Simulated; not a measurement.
# Bands, cutoff and cost in G0W0 for CBrF3 (P2_1/c)

Wanted: a G0W0 gap for CBrF3 (P2_1/c) that is converged in bands and cutoff, or an estimate of the limit.

Main program and level: unnamed code; G0W0 on PBE, plane waves, PAW; PAW set soft_1.

### 1. The structure

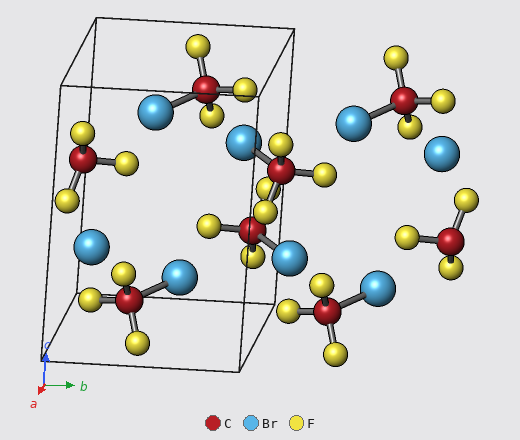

Start, viewed slightly off an axis; carbon red, bromine blue, fluorine yellow. 1×2×1 cells are drawn. Bonds to atoms that aren't drawn are left out.

Geometry: measured cell, ions relaxed with PBE. The runs that relaxed it are not among those shown.

### 2. 172 empty bands, screening to 36 eV

Now the one-shot GW correction: screening in the RPA, then the self-energy of the levels asked for. This step takes PAW set soft_1 files.

Input file input.yaml:

```yaml
crystal:
  lattice:
    - [7.9616, 0.0, 0.0]
    - [0.0, 5.8533, 0.0]
    - [-3.0148630402, 0.0, 7.5675568613]
  atoms:
    - { symbol: C, position: [0.8019228836, 0.1087765861, 0.6875466131] }
    - { symbol: C, position: [0.1980771164, 0.6087765861, 0.8124533869] }
    - { symbol: C, position: [0.1980771164, 0.8912234139, 0.3124533869] }
    - { symbol: C, position: [0.8019228836, 0.3912234139, 0.1875466131] }
    - { symbol: Br, position: [0.6476672577, 0.8868198133, 0.741661624] }
    - { symbol: Br, position: [0.3523327423, 0.3868198133, 0.758338376] }
    - { symbol: Br, position: [0.3523327423, 0.1131801867, 0.258338376] }
    - { symbol: Br, position: [0.6476672577, 0.6131801867, 0.241661624] }
    - { symbol: F, position: [0.9620068759, 0.121725103, 0.8217929354] }
    - { symbol: F, position: [0.0379931241, 0.621725103, 0.6782070646] }
    - { symbol: F, position: [0.0379931241, 0.878274897, 0.1782070646] }
    - { symbol: F, position: [0.9620068759, 0.378274897, 0.3217929354] }
    - { symbol: F, position: [0.7241975736, 0.3156138772, 0.6613413935] }
    - { symbol: F, position: [0.2758024264, 0.8156138772, 0.8386586065] }
    - { symbol: F, position: [0.2758024264, 0.6843861228, 0.3386586065] }
    - { symbol: F, position: [0.7241975736, 0.1843861228, 0.1613413935] }
    - { symbol: F, position: [0.8298667462, 0.0478050269, 0.5413839642] }
    - { symbol: F, position: [0.1701332538, 0.5478050269, 0.9586160358] }
    - { symbol: F, position: [0.1701332538, 0.9521949731, 0.4586160358] }
    - { symbol: F, position: [0.8298667462, 0.4521949731, 0.0413839642] }
kpoints:
  mp_grid: { grid: [2, 2, 2] }
hamiltonian:
  xc: pbe
  pseudopotentials: { kind: paw, paw: { folder: soft_1 } }
scf:
  occupations: { method: fixed }
gw:
  n_empty_bands: 172
  ecut_chi: 36
  qp_bands: [v4, c4]
  qp_kpoints: band_edges
  screening: { model: contour_deformation }
```

Launch:

```bash
$ dft run input.yaml --threads 2 --pin off --max-ram 92160MiB --backend cuda --events-out ev --progress --plain --runs-dir out --devices 1 --max-vram 13GiB
```

Numbers of over 12 decimals in the logs are rounded to 6 here.

Log:

```text
GPUs: using 1 of 1 available (devices: 1).
Engine: dft, x86_64-unknown-linux-gnu
Pseudopotentials: kind: paw
Pseudopotential: C, paw, valence charge 4, recommended cutoff 420 eV (normal), soft_1/C.paw
Pseudopotential: Br, paw, valence charge 7, recommended cutoff 420 eV (normal), soft_1/Br.paw
Pseudopotential: F, paw, valence charge 7, recommended cutoff 420 eV (normal), soft_1/F.paw
Functional definition: PBE
  parameter kappa = 0.804
  parameter beta = 0.066725
  exchange = pbe_x(kappa = kappa, mu = beta*pi^2/3)
  correlation = pbe_c(beta = beta)
device memory: the entry about to start is reckoned to put 3.4 GiB on a device that reports 52.3 GiB free (of which the cap on the GPU budget leaves the run 13.0 GiB)
GPU FFT provider: cuFFT
GPU libraries: cuBLAS 13.8.2, cuFFT 12.4.0, cuSOLVER 12.3.4
Crystal: 20 atoms, lattice volume = 352.661 Å³
Basis set: ecut = 420 eV, 6897 PW (Γ)
Bands: 84, of which v1, the nominal top of the filled ones, is band 64 counted from 1 (63 counted from 0)
Symmetry: 4 space group operations
Space group: P21/c (ITA 14), of the structure as read, at distance tolerance 7.1e-5 Å
k-points: 8
Non-local potential: C, projectors of the file, l = 0: 2, l = 1: 2, l = 2: 1
Non-local potential: Br, projectors of the file, l = 0: 2, l = 1: 2, l = 2: 2
Non-local potential: F, projectors of the file, l = 0: 2, l = 1: 2, l = 2: 1
PAW form: soft (Blöchl's): semilocal exchange-correlation on the pseudo side does not see the compensation charge
PAW one-centre angular grid: C, 110 points (default); XC on 64 Gauss nodes
PAW one-centre angular grid: Br, 110 points (default); XC on 64 Gauss nodes
PAW one-centre angular grid: F, 110 points (default); XC on 64 Gauss nodes
Initial density: superposition of atomic densities (chi_scale 0.1, normalization cell, long waves kept (reshape's long-wave potential 0.82 eV rms))
Initial wavefunctions: pseudopotential atomic-orbital guess
GPU buffer pool allocated for 129600 grid points (all kernels)
GPU transforms: local potential and band sums: pruned to the plane-wave sphere, on 54×40×60
Functional: x = pbe(κ = 0.804, μ = 0.219515), c = pbe(β = 0.066725)
SCF iter   1: F=—  HF=-21834.562592 eV  |F-HF|=—  |Δ(HF+E_count)|=         —  Δρ=6.67e-2  dr2=1.39e1  ethr=3.10e-3  ⟨swp⟩=5.0  Hψ=2449  notcnv=0  defer=135
preconditioner: auto → Resta (q_TF=auto, 2.304 Å⁻¹)  ε∞=2.7  [insulator: Δε(μ)=5.679 eV  Ē_g=16.985 eV  n_scr=66 (ndim 8)  ℏωp=22.4 eV  f_vac=0.154  ε∞_Penn≈2.7]
SCF iter   2: F=—  HF=-21830.787131 eV  |F-HF|=—  |Δ(HF+E_count)|=    3.78e0  Δρ=3.32e-2  dr2=2.42e0  ethr=3.10e-3  ⟨swp⟩=3.0  Hψ=1118  notcnv=0  defer=138
SCF iter   3: F=—  HF=-21830.146059 eV  |F-HF|=—  |Δ(HF+E_count)|=   6.41e-1  Δρ=9.45e-3  dr2=2.77e-1  ethr=1.89e-3  ⟨swp⟩=3.0  Hψ=1256  notcnv=0  defer=135
SCF iter   4: F=—  HF=-21830.086362 eV  |F-HF|=—  |Δ(HF+E_count)|=   5.97e-2  Δρ=3.52e-3  dr2=3.73e-2  ethr=2.17e-4  ⟨swp⟩=2.0  Hψ=1039  notcnv=0  defer=144
SCF iter   5: F=—  HF=-21830.082759 eV  |F-HF|=—  |Δ(HF+E_count)|=   3.60e-3  Δρ=1.22e-3  dr2=4.81e-3  ethr=2.91e-5  ⟨swp⟩=2.2  Hψ=1160  notcnv=0  defer=144
SCF iter   6: F=—  HF=-21830.083398 eV  |F-HF|=—  |Δ(HF+E_count)|=   6.39e-4  Δρ=2.69e-4  dr2=2.31e-4  ethr=3.76e-6  ⟨swp⟩=2.0  Hψ=944  notcnv=0  defer=144
SCF iter   7: F=—  HF=-21830.083604 eV  |F-HF|=—  |Δ(HF+E_count)|=   2.05e-4  Δρ=1.51e-4  dr2=4.79e-5  ethr=1.81e-7  ⟨swp⟩=2.0  Hψ=992  notcnv=0  defer=144
SCF iter   8: F=—  HF=-21830.083600 eV  |F-HF|=—  |Δ(HF+E_count)|=   3.85e-6  Δρ=4.28e-5  dr2=4.67e-6  ethr=3.75e-8  ⟨swp⟩=2.0  Hψ=992  notcnv=0  defer=128
SCF iter   9: F=—  HF=-21830.083603 eV  |F-HF|=—  |Δ(HF+E_count)|=   2.94e-6  Δρ=6.50e-6  dr2=1.51e-7  ethr=3.65e-9  ⟨swp⟩=2.0  Hψ=939  notcnv=0  defer=128
SCF iter  10: F=-21830.083603 eV  HF=-21830.083603 eV  |F-HF|=1.51e-8  |Δ(HF+E_count)|=   2.35e-7  Δρ=1.58e-6  dr2=1.13e-8  ethr=7.81e-11  ⟨swp⟩=13.2  Hψ=2983  notcnv=0
SCF 1 converged in 10 iterations: F = -21830.083603 eV  dr2 = 1.13e-8
  greatest PAW one-centre occupation: 0.934 electrons in one spin orbital (limit 2), on the F atom at site 19 (counted from 0), in its partial waves of l = 0
device memory: the entry about to start is reckoned to put 4.0 GiB (of the 4.1 GiB reckoned in all, the device holds 0.1 GiB already) on a device that reports 52.1 GiB free (of which the cap on the GPU budget leaves the run 12.9 GiB)
NSCF: frozen V_eff on 8 k-points
the band table was solved once the SCF had ended and its energy, with any forces and stress, was formed, with the checks that follow a solve (2711 applications of the Hamiltonian). They found nothing against the state; the energy, forces and stress were not computed again (output.eigenvalues in the input reference)
device memory: the entry about to start is reckoned to put 3.2 GiB on a device that reports 52.2 GiB free (of which the cap on the GPU budget leaves the run 13.0 GiB)
NSCF: frozen V_eff on 8 k-points
G₀W₀ screening: q 1/8
[... further progress lines ...]
device memory: the entry about to start is reckoned to put 1.4 GiB on a device that reports 52.0 GiB free (of which the cap on the GPU budget leaves the run 13.0 GiB)
NSCF: frozen V_eff on 1 k-points
device memory: the entry about to start is reckoned to put 1.4 GiB on a device that reports 52.1 GiB free (of which the cap on the GPU budget leaves the run 13.0 GiB)
NSCF: frozen V_eff on 1 k-points
SCF converged after 10 iterations
Free energy (F): -21830.083603 eV
Harris-Foulkes:  -21830.083603 eV  (|F-HF|=1.51e-8)
Internal energy: -21830.083603 eV  (E = F + TS)
E sigma→0 (E₀):  -21830.083603 eV
Fermi energy:    0.045670 eV
--- Per-component energies (eV) ---
  E_band       = -1148.257008
  E_kinetic    = 3226.581745
  E_local      = -12182.180116  (includes V_loc(G=0)·N_el)
  E_nonlocal   = 1341.176571
  E_hartree    = 4609.763658
  E_xc         = -1883.806118
  E_vxc        = -1831.705231  (∫ρ·V_xc dr)
  E_paw        = -12110.559974  (= ΣΔE_a)
  E_vpaw       = -921.669358  (= ΣTr[D̂ρ^β])
  E_aug_tail   = 0.008404  (compensation charges beyond the density's cutoff)
  E_ewald      = -4831.067773
  E_smearing   = -0.000000  (= −TS)
  E_closure    = -0.000000  (closes the sum)
  Σ components = -21830.083603   (vs F -21830.083603, Δ=0.00e0)
--- Band table (eV; the first three rows and the last of 8) ---
  k-point 0: bands = [... 60 lower, -0.1494, -0.0673, -0.0209, -0.0039, 4.9618, 5.2394, 5.4456, 5.5727, ... 16 higher]
  k-point 1: bands = [... 60 lower, -0.1213, -0.1213, -0.0167, -0.0167, 5.0731, 5.0731, 5.5605, 5.5605, ... 16 higher]
  k-point 2: bands = [... 60 lower, -0.2823, -0.2823, 0.0290, 0.0290, 5.3272, 5.3272, 5.5062, 5.5062, ... 16 higher]
  k-point 7: bands = [... 60 lower, -0.2233, -0.2233, -0.0634, -0.0634, 5.2538, 5.2538, 5.4070, 5.4070, ... 16 higher]
--- G₀W₀: contour deformation, 5 samples at zero and on the imaginary axis and 0 off it, 8 q-points, 172 empty bands' worth ---
  eigenvalues of the whole cell's RPA ε∞ on this k-mesh (on a slab, of 1 + 4πα/V) = 1.9402, 2.1226, 2.1611; static W/v taken at q = 0 is 0.479990
  gw.qp_kpoints: band_edges: 8 of 8 stored k-points solved, in 1 pass; an edge of the gap read off the rows below is read off those points alone
    ik  band        ε_KS         Σx   Σc(E_QP)       V_xc       Z   E_QP_lin       E_QP  E_QP is
     0    61     -0.1494   -20.7593     2.6389   -16.3667  0.8367    -1.9358    -1.9031  root
     0    62     -0.0673   -20.5510     2.5808   -16.2772  0.8369    -1.7904    -1.7602  root
     0    63     -0.0209   -20.4329     2.5618   -16.1985  0.8372    -1.7226    -1.6933  root
     0    64     -0.0039   -20.7404     2.5859   -16.4640  0.8374    -1.7239    -1.6944  root
     0    65      4.9618   -10.1963    -2.7975   -15.5359  0.8516     7.5609     7.5039  root
     0    66      5.2394   -10.7965    -2.8803   -16.3153  0.8489     7.9442     7.8779  root
     0    67      5.4456   -10.7602    -2.9872   -16.2163  0.8527     7.9730     7.9144  root
     0    68      5.5727   -11.3782    -3.0122   -17.0967  0.8464     8.3580     8.2791  root
     1    61     -0.1213   -20.8175     2.6243   -16.4648  0.8368    -1.8813    -1.8497  root
     1    62     -0.1213   -20.8175     2.6243   -16.4648  0.8368    -1.8813    -1.8497  root
     1    63     -0.0167   -20.5373     2.5726   -16.2783  0.8372    -1.7327    -1.7030  root
     1    64     -0.0167   -20.5373     2.5726   -16.2783  0.8372    -1.7327    -1.7030  root
     1    65      5.0731   -10.3848    -2.8267   -15.7786  0.8508     7.6999     7.6402  root
     1    66      5.0731   -10.3848    -2.8267   -15.7786  0.8508     7.6999     7.6402  root
     1    67      5.5605   -11.3853    -3.0142   -17.0653  0.8475     8.3013     8.2263  root
     1    68      5.5605   -11.3853    -3.0142   -17.0653  0.8475     8.3013     8.2263  root
     2    61     -0.2823   -20.6485     2.6440   -16.2393  0.8354    -2.0816    -2.0474  root
     2    62     -0.2823   -20.6485     2.6440   -16.2393  0.8354    -2.0816    -2.0474  root
     2    63      0.0290   -20.4948     2.5544   -16.2767  0.8375    -1.6633    -1.6346  root
     2    64      0.0290   -20.4948     2.5544   -16.2767  0.8375    -1.6633    -1.6346  root
     2    65      5.3272   -10.9586    -2.8859   -16.4895  0.8484     8.0409     7.9723  root
     2    66      5.3272   -10.9586    -2.8859   -16.4895  0.8484     8.0409     7.9723  root
     2    67      5.5062   -11.3256    -2.9563   -16.9987  0.8464     8.3000     8.2230  root
     2    68      5.5062   -11.3256    -2.9563   -16.9987  0.8464     8.3000     8.2230  root
[...]
7    61     -0.2233   -20.5031     2.6148   -16.1470  0.8359    -1.9973    -1.9645  root
     7    62     -0.2233   -20.5031     2.6148   -16.1470  0.8359    -1.9973    -1.9645  root
     7    63     -0.0634   -20.4248     2.5735   -16.1560  0.8370    -1.7889    -1.7586  root
     7    64     -0.0634   -20.4248     2.5735   -16.1560  0.8370    -1.7889    -1.7586  root
     7    65      5.2538   -10.4724    -2.8867   -15.9416  0.8505     7.8996     7.8364  root
     7    66      5.2538   -10.4724    -2.8867   -15.9416  0.8505     7.8996     7.8364  root
     7    67      5.4070   -11.0222    -2.9327   -16.6250  0.8479     8.1488     8.0770  root
     7    68      5.4070   -11.0222    -2.9327   -16.6250  0.8479     8.1488     8.0770  root
```

It took 14 s on 1 × NVIDIA H100 80GB HBM3 (shared by 6 runs) with 2 threads of AMD EPYC 7R13 (Zen 3), shared host; peak memory 1.4 GiB.

In the SCF lines HF is the Harris–Foulkes energy and dr2 the Hartree energy of the density residual, in eV; the loop may stop once dr2 is under the threshold and the program's other checks hold. Hψ counts applications of the Hamiltonian.

This step gave:

- bands summed: 236
- RPA ε∞ on this mesh (eigenvalues): 1.940, 2.123, 2.161
- plane waves in the screening matrix: 167
- q-points in the mesh: 8
- G0W0 gap on the mesh: 9.127 eV
- k of the valence top: -0.5, -0.5, 0
- k of the conduction bottom: 0, 0, 0
- starting gap on the mesh: 4.916 eV
- Z at the valence top: 0.8376
- Z at the conduction bottom: 0.8516
- least direct G0W0 gap on the computed points: 9.197 eV

The gap on the mesh goes from 4.92 eV to 9.13 eV, a correction of +4.21 eV. Between the two edge states, bare exchange in place of the xc potential would open the gap by 9.58 eV, and correlation takes back 5.36 eV.

### 3. 489 empty bands, screening to 72 eV

Bands and screening cutoff are moved together, since each hides the error of the other.

input.yaml, as its differences from that of step 2:

```diff
@@ -34,4 +34,4 @@
 gw:
-  n_empty_bands: 172
-  ecut_chi: 36
+  n_empty_bands: 489
+  ecut_chi: 72
   qp_bands: [v4, c4]
```

Log:

```text
GPUs: using 1 of 1 available (devices: 1).
[...]
GPU FFT provider: cuFFT
GPU libraries: cuBLAS 13.8.2, cuFFT 12.4.0, cuSOLVER 12.3.4
Crystal: 20 atoms, lattice volume = 352.661 Å³
Basis set: ecut = 420 eV, 6897 PW (Γ)
Bands: 84, of which v1, the nominal top of the filled ones, is band 64 counted from 1 (63 counted from 0)
Symmetry: 4 space group operations
[...]
k-points: 8
[...]
GPU buffer pool allocated for 129600 grid points (all kernels)
[...]
SCF iter   1: F=—  HF=-21834.562592 eV  |F-HF|=—  |Δ(HF+E_count)|=         —  Δρ=6.67e-2  dr2=1.39e1  ethr=3.10e-3  ⟨swp⟩=5.0  Hψ=2449  notcnv=0  defer=135
[...]
SCF iter  10: F=-21830.083603 eV  HF=-21830.083603 eV  |F-HF|=1.51e-8  |Δ(HF+E_count)|=   2.35e-7  Δρ=1.58e-6  dr2=1.13e-8  ethr=7.81e-11  ⟨swp⟩=13.2  Hψ=2983  notcnv=0
SCF 1 converged in 10 iterations: F = -21830.083603 eV  dr2 = 1.13e-8
[...]
NSCF: frozen V_eff on 8 k-points
[...]
G₀W₀ screening: q 1/8
[... further progress lines ...]
[...]
SCF converged after 10 iterations
Free energy (F): -21830.083603 eV
[...]
Internal energy: -21830.083603 eV  (E = F + TS)
E sigma→0 (E₀):  -21830.083603 eV
Fermi energy:    0.045670 eV
[...]
--- Band table (eV; the first three rows and the last of 8) ---
  k-point 0: bands = [... 60 lower, -0.1494, -0.0673, -0.0209, -0.0039, 4.9618, 5.2394, 5.4456, 5.5727, ... 16 higher]
  k-point 1: bands = [... 60 lower, -0.1213, -0.1213, -0.0167, -0.0167, 5.0731, 5.0731, 5.5605, 5.5605, ... 16 higher]
  k-point 2: bands = [... 60 lower, -0.2823, -0.2823, 0.0290, 0.0290, 5.3272, 5.3272, 5.5062, 5.5062, ... 16 higher]
  k-point 7: bands = [... 60 lower, -0.2233, -0.2233, -0.0634, -0.0634, 5.2538, 5.2538, 5.4070, 5.4070, ... 16 higher]
[...]
bands read: the sum over 553 bands ends inside a degenerate multiplet in 6 slots, whose members it reads at an even weight; the widest, k=1: bands 553 to 554 (counted from 1) at 1/2 each
[...]
0    61     -0.1494   -20.7593     2.4181   -16.3667  0.8281    -2.1653    -2.1239  root
     0    62     -0.0673   -20.5510     2.3317   -16.2772  0.8284    -2.0491    -2.0093  root
     0    63     -0.0209   -20.4329     2.3000   -16.1985  0.8290    -1.9943    -1.9552  root
     0    64     -0.0039   -20.7404     2.3392   -16.4640  0.8286    -1.9801    -1.9411  root
     0    65      4.9618   -10.1963    -3.1336   -15.5359  0.8415     7.2069     7.1677  root
     0    66      5.2394   -10.7965    -3.2172   -16.3153  0.8382     7.5869     7.5410  root
     0    67      5.4456   -10.7602    -3.2826   -16.2163  0.8429     7.6606     7.6191  root
     0    68      5.5727   -11.3782    -3.3440   -17.0967  0.8352     8.0022     7.9473  root
[...]
7    65      5.2538   -10.4724    -3.2222   -15.9416  0.8402     7.5443     7.5009  root
     7    66      5.2538   -10.4724    -3.2222   -15.9416  0.8402     7.5443     7.5009  root
     7    67      5.4070   -11.0222    -3.2718   -16.6250  0.8370     7.7875     7.7380  root
     7    68      5.4070   -11.0222    -3.2718   -16.6250  0.8370     7.7875     7.7380  root
```

The job ended after 23 s (1 × NVIDIA H100 80GB HBM3 (shared by 6 runs) with 2 threads; peak memory 2 GiB; 33 s of CPU time).

Numbers from this step:

```
bands summed                                 : 553
RPA ε∞ on this mesh (eigenvalues)            : 1.948, 2.134, 2.168
plane waves in the screening matrix          : 483
q-points in the mesh                         : 8
G0W0 gap on the mesh                         : 9.050 eV
k of the valence top                         : -0.5, -0.5, 0
k of the conduction bottom                   : 0, 0, 0
starting gap on the mesh                     : 4.916 eV
Z at the valence top                         : 0.8292
Z at the conduction bottom                   : 0.8415
least direct G0W0 gap on the computed points : 9.109 eV
```

Against the run with 2×2×2 mesh, 172 empty bands, screening to 36 eV, PAW set soft_1 files, the gap moves by −0.08 eV.

### 4. 1052 empty bands, screening to 120 eV

input.yaml, as its differences from that of step 3:

```diff
@@ -34,4 +34,4 @@
 gw:
-  n_empty_bands: 489
-  ecut_chi: 72
+  n_empty_bands: 1052
+  ecut_chi: 120.0
   qp_bands: [v4, c4]
```

Log:

```text
GPUs: using 1 of 1 available (devices: 1).
[...]
GPU FFT provider: cuFFT
GPU libraries: cuBLAS 13.8.2, cuFFT 12.4.0, cuSOLVER 12.3.4
Crystal: 20 atoms, lattice volume = 352.661 Å³
Basis set: ecut = 420 eV, 6897 PW (Γ)
Bands: 84, of which v1, the nominal top of the filled ones, is band 64 counted from 1 (63 counted from 0)
Symmetry: 4 space group operations
[...]
k-points: 8
[...]
0    68      5.5727   -11.3782    -3.6231   -17.0967  0.8291     7.7099     7.6682  root
[...]
7    65      5.2538   -10.4724    -3.4923   -15.9416  0.8346     7.2635     7.2307  root
     7    66      5.2538   -10.4724    -3.4923   -15.9416  0.8346     7.2635     7.2307  root
     7    67      5.4070   -11.0222    -3.5507   -16.6250  0.8311     7.4965     7.4591  root
     7    68      5.4070   -11.0222    -3.5507   -16.6250  0.8311     7.4965     7.4591  root
[key lines of the parts left out:]
SCF converged after 10 iterations
Free energy (F): -21830.083603 eV
Fermi energy:    0.045670 eV
```

Wall time 82 s (1 × NVIDIA H100 80GB HBM3 (shared by 6 runs) with 2 threads); peak memory 3.2 GiB; 2.4 min of CPU time.

Numbers from this step:

* bands summed: 1116
* RPA ε∞ on this mesh (eigenvalues): 1.945, 2.125, 2.158
* plane waves in the screening matrix: 1037
* G0W0 gap on the mesh: 9.031 eV
* k of the valence top: -0.5, -0.5, 0
* k of the conduction bottom: 0, 0, 0
* starting gap on the mesh: 4.916 eV
* least direct G0W0 gap on the computed points: 9.084 eV

Against the run with 2×2×2 mesh, 489 empty bands, screening to 72 eV, PAW set soft_1 files, the gap moves by −0.019 eV.

(Part 1 of 2 ends here.)

[Paths, hosts, dates, memory and timing lines, banners, echoed tables and standing remarks are left out of the program output.]

[Logs are printed without paths, hosts, clocks, repeated set-up lines and the standing remarks that a program may print on its own settings, such as how far it seeks lower states.]

[Runs of the session that timed out or met a known fault of the program may be left out.]

[Cells called generated may have been cut or substituted from an entry of the Crystallography Open Database or the Materials Project.]

[Hosts, paths, dates, database ids (printed as entryN), source tags and the programs' standing remarks are cut or masked in the printed files.]
